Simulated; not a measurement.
# How much light GaN reflects

GaN, hexagonal, space group P6₃mc (No. 186); a = 3.180 Å and c = 5.166 Å. The response was computed with PBE, for independent particles, on a mesh of 6 × 6 × 3 k-points, with Gaussian lines of 0.25 eV full width. The curve follows from the dielectric function for the field along the optic axis.

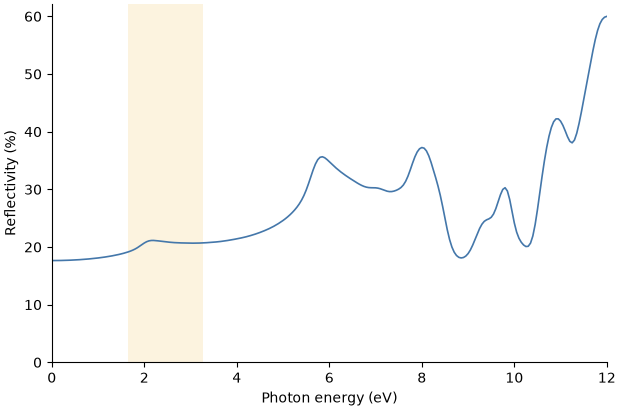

At normal incidence a surface in air reflects 18.1 % of light of 1.0 eV. Visible light is shaded.

Small bumps, above all near the onset, can be left over from the k-mesh. Excitons are missing, so measured absorption is stronger near its onset. Local fields are left out too. PBE as a rule gives too small a gap, so direct absorption probably starts at a higher energy in the real crystal.

Measured cost: 12 s on 4 threads of Arm Neoverse V1, shared host (SCF and optical response, PBE, GaN, 4 atoms, k-mesh 8×8×5, cutoff 420 eV, dense mesh 6×6×3).
